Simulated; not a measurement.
# Magnetic order in a calculation of GdCo₂B₂C

GdCo₂B₂C, tetragonal, space group I4/mmm (No. 139). Collinear spins, PBEsol+U. Red arrows stand for moments up, blue ones for moments down; the arrows' direction in space is only a way to draw them. Other atoms are drawn small. Thin lines mark a cell that repeats in the calculation.

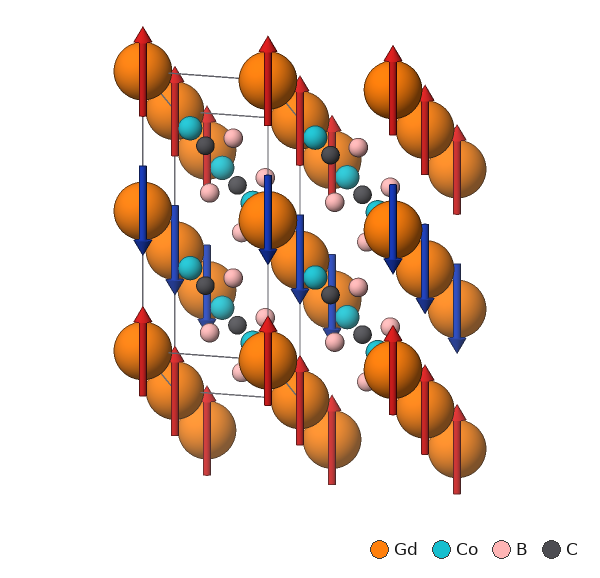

The Gd atoms carry 6.94 μB each, as the program attributes them to the atoms. Counted once each, as many moments point up as down, so the order is antiferromagnetic; the picture shows some atoms more than once. Seen from any one Gd atom, of the 4 Gd at 3.57 Å, 2 are parallel and 2 antiparallel; all four Gd at 5.04 Å are antiparallel; of the 8 Gd at 5.71 Å, 4 are parallel and 4 antiparallel. Whether this order is the lowest in energy takes runs of other orders to tell.

Run time: 5.7 min on 4 threads of Arm Neoverse V1, shared host (SCF, PBEsol+U, spin-polarised, GdCo2B2C, 12 atoms, k-mesh 14×7×14, cutoff 420 eV).
